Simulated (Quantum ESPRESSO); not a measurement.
**Band-structure run, with input and output: Ru**

The run: band-structure run of Ru (P6₃/mmc, 2 atoms in the cell). Method and program: Kohn-Sham DFT of a periodic cell, r2SCAN, SG15 PBE 1.2, no spin polarisation (Quantum ESPRESSO 7.5).

The structure derives from an entry of the Crystallography Open Database.

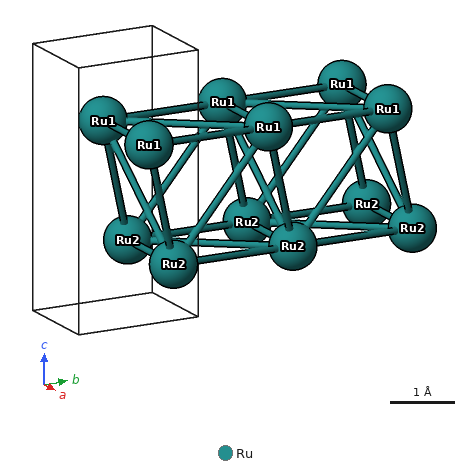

**Figure 1.** The structure (ball-and-stick view of the cell of the calculation, repeated 2 × 3 × 1, seen slightly off an axis; atoms are numbered from 1 in the order of the input). Near neighbours in the crystal (not all of them lie inside the picture): Ru has 12 Ru at 2.65 to 2.71 Å.

Input:
```
&CONTROL
  calculation = 'scf'
  prefix = 'pwscf'
  outdir = './tmp'
  pseudo_dir = './pseudo'
  tprnfor = .true.
  tstress = .true.
  disk_io = 'low'
/
&SYSTEM
  ibrav = 0
  celldm(1) = 8
  nat = 2
  ntyp = 1
  ecutwfc = 70
  nbnd = 24
  input_dft = 'r2scan'
  occupations = 'smearing'
  smearing = 'fd'
  degauss = 0.00367493
  nosym = .true.
/
&ELECTRONS
  conv_thr = 1d-08
  electron_maxstep = 120
  mixing_beta = 0.5
/
ATOMIC_SPECIES
Ru   101.0700 Ru_ONCV_PBE-1.2.upf
CELL_PARAMETERS alat
  0.6391526185016   0.0000000000000   0.0000000000000
 -0.3195763092508   0.5535224045272   0.0000000000000
  0.0000000000000   0.0000000000000   1.0114522866294
ATOMIC_POSITIONS crystal
Ru     0.6666666667    0.3333333333    0.7500000000
Ru     0.3333333333    0.6666666667    0.2500000000
K_POINTS automatic
8 8 4 0 0 0
```

File bands.in:
```
&CONTROL
  calculation = 'bands'
  prefix = 'pwscf'
  outdir = './tmp'
  pseudo_dir = './pseudo'
  disk_io = 'low'
  verbosity = 'high'
/
&SYSTEM
  ibrav = 0
  celldm(1) = 8
  nat = 2
  ntyp = 1
  ecutwfc = 70
  nbnd = 24
  input_dft = 'r2scan'
  occupations = 'smearing'
  smearing = 'fd'
  degauss = 0.00367493
  nosym = .true.
/
&ELECTRONS
  conv_thr = 1d-08
  electron_maxstep = 120
  mixing_beta = 0.5
  diago_full_acc = .true.
  startingwfc = 'random'
/
ATOMIC_SPECIES
Ru   101.0700 Ru_ONCV_PBE-1.2.upf
CELL_PARAMETERS alat
  0.6391526185016   0.0000000000000   0.0000000000000
 -0.3195763092508   0.5535224045272   0.0000000000000
  0.0000000000000   0.0000000000000   1.0114522866294
ATOMIC_POSITIONS crystal
Ru     0.6666666667    0.3333333333    0.7500000000
Ru     0.3333333333    0.6666666667    0.2500000000
K_POINTS crystal
60
 0.0000000000  0.0000000000  0.0000000000 1
 0.0714285714  0.0000000000  0.0000000000 1
 0.1428571429  0.0000000000  0.0000000000 1
 0.2142857143  0.0000000000  0.0000000000 1
 0.2857142857  0.0000000000  0.0000000000 1
 0.3571428571  0.0000000000  0.0000000000 1
 0.4285714286  0.0000000000  0.0000000000 1
 0.5000000000  0.0000000000  0.0000000000 1
 0.4583333333  0.0833333333  0.0000000000 1
 0.4166666667  0.1666666667  0.0000000000 1
 0.3750000000  0.2500000000  0.0000000000 1
 0.3333333333  0.3333333333  0.0000000000 1
 0.2962962963  0.2962962963  0.0000000000 1
 0.2592592593  0.2592592593  0.0000000000 1
 0.2222222222  0.2222222222  0.0000000000 1
 0.1851851852  0.1851851852  0.0000000000 1
 0.1481481481  0.1481481481  0.0000000000 1
 0.1111111111  0.1111111111  0.0000000000 1
 0.0740740741  0.0740740741  0.0000000000 1
 0.0370370370  0.0370370370  0.0000000000 1
 0.0000000000  0.0000000000  0.0000000000 1
 0.0000000000  0.0000000000  0.1250000000 1
 0.0000000000  0.0000000000  0.2500000000 1
 0.0000000000  0.0000000000  0.3750000000 1
 0.0000000000  0.0000000000  0.5000000000 1
 0.0625000000  0.0000000000  0.5000000000 1
 0.1250000000  0.0000000000  0.5000000000 1
 0.1875000000  0.0000000000  0.5000000000 1
 0.2500000000  0.0000000000  0.5000000000 1
 0.3125000000  0.0000000000  0.5000000000 1
 0.3750000000  0.0000000000  0.5000000000 1
 0.4375000000  0.0000000000  0.5000000000 1
 0.5000000000  0.0000000000  0.5000000000 1
 0.4666666667  0.0666666667  0.5000000000 1
 0.4333333333  0.1333333333  0.5000000000 1
 0.4000000000  0.2000000000  0.5000000000 1
 0.3666666667  0.2666666667  0.5000000000 1
 0.3333333333  0.3333333333  0.5000000000 1
 0.3030303030  0.3030303030  0.5000000000 1
 0.2727272727  0.2727272727  0.5000000000 1
 0.2424242424  0.2424242424  0.5000000000 1
 0.2121212121  0.2121212121  0.5000000000 1
 0.1818181818  0.1818181818  0.5000000000 1
 0.1515151515  0.1515151515  0.5000000000 1
 0.1212121212  0.1212121212  0.5000000000 1
 0.0909090909  0.0909090909  0.5000000000 1
 0.0606060606  0.0606060606  0.5000000000 1
 0.0303030303  0.0303030303  0.5000000000 1
 0.0000000000  0.0000000000  0.5000000000 1
 0.5000000000  0.0000000000  0.5000000000 1
 0.5000000000  0.0000000000  0.4000000000 1
 0.5000000000  0.0000000000  0.3000000000 1
 0.5000000000  0.0000000000  0.2000000000 1
 0.5000000000  0.0000000000  0.1000000000 1
 0.5000000000  0.0000000000  0.0000000000 1
 0.3333333333  0.3333333333  0.0000000000 1
 0.3333333333  0.3333333333  0.1250000000 1
 0.3333333333  0.3333333333  0.2500000000 1
 0.3333333333  0.3333333333  0.3750000000 1
 0.3333333333  0.3333333333  0.5000000000 1
```

Machine: 2 threads of Arm Neoverse V2, 24 GiB of memory available, shared host.

Run as:
```bash
OMP_NUM_THREADS=1 mpirun -n 2 pw.x -nk 2 -in pw.in > pw.out
OMP_NUM_THREADS=1 mpirun -n 2 pw.x -nk 2 -in bands.in > bands.out
```

The program's output:
```
This program is part of the open-source Quantum ESPRESSO suite
     for quantum simulation of materials; please cite
         "P. Giannozzi et al., J. Phys.:Condens. Matter 21 395502 (2009);
         "P. Giannozzi et al., J. Phys.:Condens. Matter 29 465901 (2017);
         "P. Giannozzi et al., J. Chem. Phys. 152 154105 (2020);
          URL
     in publications or presentations arising from this work. More details at

     IMPORTANT: XC functional enforced from input :
     Exchange-correlation= R2SCAN
                           (   0   0   0   0   0 497 498)
     Any further DFT definition will be discarded
     Please, verify this is what you really want

     K-points division:     npool     =       2
     Subspace diagonalization in iterative solution of the eigenvalue problem:
     a serial algorithm will be used

     G-vector sticks info
     --------------------
     sticks:   dense  smooth     PW     G-vecs:    dense   smooth      PW
     Sum         511     511    163                14509    14509    2791

     Using Slab Decomposition

     bravais-lattice index     =            0
     lattice parameter (alat)  =       8.0000  a.u.
     unit-cell volume          =     183.2125 (a.u.)^3
     number of atoms/cell      =            2
     number of atomic types    =            1
     number of electrons       =        32.00
     number of Kohn-Sham states=           24
     kinetic-energy cutoff     =      70.0000  Ry
     charge density cutoff     =     280.0000  Ry
     scf convergence threshold =      1.0E-08
     mixing beta               =       0.5000
     number of iterations used =            8  plain     mixing
     Exchange-correlation= R2SCAN
                           (   0   0   0   0   0 497 498)

     celldm(1)=   8.000000  celldm(2)=   0.000000  celldm(3)=   0.000000
     celldm(4)=   0.000000  celldm(5)=   0.000000  celldm(6)=   0.000000

     crystal axes: (cart. coord. in units of alat)
               a(1) = (   0.639153   0.000000   0.000000 )
               a(2) = (  -0.319576   0.553522   0.000000 )
               a(3) = (   0.000000   0.000000   1.011452 )

     reciprocal axes: (cart. coord. in units 2 pi/alat)
               b(1) = (  1.564572  0.903306 -0.000000 )
               b(2) = (  0.000000  1.806612  0.000000 )
               b(3) = (  0.000000 -0.000000  0.988677 )

     PseudoPot. # 1 for Ru read from file:
     Ru_ONCV_PBE-1.2.upf
     Pseudo is Norm-conserving, Zval = 16.0
     Generated using ONCVPSP code by D. R. Hamann
     Using radial grid of  602 points,  6 beta functions with:
                l(1) =   0
                l(2) =   0
                l(3) =   1
                l(4) =   1
                l(5) =   2
                l(6) =   2

     atomic species   valence    mass     pseudopotential
     Ru               16.00   101.07000     Ru( 1.00)

     No symmetry found

   Cartesian axes

     site n.     atom                  positions (alat units)
         1        Ru     tau(   1) = (   0.3195763   0.1845075   0.7585892  )
         2        Ru     tau(   2) = (  -0.0000000   0.3690149   0.2528631  )

     number of k points=   132  Fermi-Dirac smearing, width (Ry)=  0.0037

     Number of k-points >= 100: set verbosity='high' to print them.

     Dense  grid:    14509 G-vectors     FFT dimensions: (  27,  27,  45)

     WARNING: libxc functional with ID  497 depends
      on external parameters: check the user_guide of
      QE if you need to modify them or to check their
      default values.

     WARNING: libxc functional with ID  498 depends
      on external parameters: check the user_guide of
      QE if you need to modify them or to check their
      default values.

     Initial potential from superposition of free atoms

     starting charge      31.8777, renormalised to      32.0000
     Starting wfcs are random

     Self-consistent Calculation

     iteration #  1     ecut=    70.00 Ry     beta= 0.50
     Davidson diagonalization with overlap
     ethr =  1.00E-02,  avg # of iterations =  8.7

     total energy              =    -377.19036109 Ry
     estimated scf accuracy    <      17.58881541 Ry

     iteration #  2     ecut=    70.00 Ry     beta= 0.50
     Davidson diagonalization with overlap
     ethr =  1.00E-02,  avg # of iterations =  1.0

     total energy              =    -377.27256466 Ry
     estimated scf accuracy    <       3.87220718 Ry

     iteration #  3     ecut=    70.00 Ry     beta= 0.50
     Davidson diagonalization with overlap
     ethr =  1.00E-02,  avg # of iterations =  1.0

     total energy              =    -377.27554631 Ry
     estimated scf accuracy    <       0.03760804 Ry

     iteration #  4     ecut=    70.00 Ry     beta= 0.50
     Davidson diagonalization with overlap
     ethr =  1.18E-04,  avg # of iterations =  1.3

     total energy              =    -377.27568593 Ry
     estimated scf accuracy    <       0.00058997 Ry

     iteration #  5     ecut=    70.00 Ry     beta= 0.50
     Davidson diagonalization with overlap
     ethr =  1.84E-06,  avg # of iterations =  4.5

     total energy              =    -377.27563892 Ry
     estimated scf accuracy    <       0.00204026 Ry

     iteration #  6     ecut=    70.00 Ry     beta= 0.50
     Davidson diagonalization with overlap
     ethr =  1.84E-06,  avg # of iterations =  1.0

     total energy              =    -377.27572289 Ry
     estimated scf accuracy    <       0.00001589 Ry

     iteration #  7     ecut=    70.00 Ry     beta= 0.50
     Davidson diagonalization with overlap
     ethr =  4.96E-08,  avg # of iterations =  1.2

     total energy              =    -377.27572357 Ry
     estimated scf accuracy    <       0.00000067 Ry

     iteration #  8     ecut=    70.00 Ry     beta= 0.50
     Davidson diagonalization with overlap
     ethr =  2.10E-09,  avg # of iterations =  2.0

     total energy              =    -377.27572364 Ry
     estimated scf accuracy    <       0.00000064 Ry

     iteration #  9     ecut=    70.00 Ry     beta= 0.50
     Davidson diagonalization with overlap
     ethr =  1.99E-09,  avg # of iterations =  1.0

     total energy              =    -377.27572367 Ry
     estimated scf accuracy    <       0.00000002 Ry

     iteration # 10     ecut=    70.00 Ry     beta= 0.50
     Davidson diagonalization with overlap
     ethr =  5.35E-11,  avg # of iterations =  1.0

     End of self-consistent calculation

     Number of k-points >= 100: set verbosity='high' to print the bands.

     the Fermi energy is    23.7671 ev

!    total energy              =    -377.27572367 Ry
     estimated scf accuracy    <          2.6E-09 Ry
     smearing contrib. (-TS)   =      -0.00052461 Ry
     internal energy E=F+TS    =    -377.27519906 Ry

     The total energy is F=E-TS. E is the sum of the following terms:
     one-electron contribution =     -64.10665780 Ry
     hartree contribution      =      54.44609622 Ry
     xc contribution           =     -39.63022460 Ry
     ewald contribution        =    -327.98441289 Ry

     convergence has been achieved in  10 iterations

     Forces acting on atoms (cartesian axes, Ry/au):

     atom    1 type  1   force =     0.00000003    0.00000002   -0.00006240
     atom    2 type  1   force =    -0.00000003   -0.00000002    0.00006240

     Total force =     0.000088     Total SCF correction =     0.000121
     SCF correction compared to forces is large: reduce conv_thr to get better values

     Computing stress (Cartesian axis) and pressure

          total   stress  (Ry/bohr**3)                   (kbar)     P=      -40.49
  -0.00023893  -0.00000000   0.00000000          -35.15       -0.00        0.00
  -0.00000000  -0.00023893  -0.00000000           -0.00      -35.15       -0.00
   0.00000000  -0.00000000  -0.00034783            0.00       -0.00      -51.17

=------------------------------------------------------------------------------=
   JOB DONE.
=------------------------------------------------------------------------------=
```

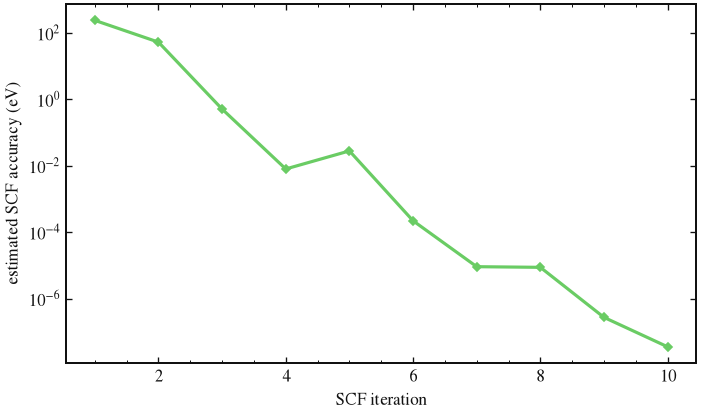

**Figure 2.** Convergence of the self-consistent field: estimated SCF accuracy against the iteration. The field takes 10 iterations in all.

Summary:

- outcome: converged
- space group (tolerance 0.01 Å): P6₃/mmc (194)
- electrons treated: 32
- free energy: −5133.0977 eV
- Fermi energy of the self-consistent step: 23.767 eV
- gap on the k-point mesh: none (metallic)
- pressure: −4.05 GPa
- largest force (length of the vector): 0.002 eV/Å
- wall time: 2.7 min (CPU time 5.4 min)
- peak memory: 0.2 GiB

Further notes kept with the run: potentials made for another functional. Notes on the run: SCF correction compared to forces is large. Points of doubt noted for this run: coarse mesh; potentials made for another functional.
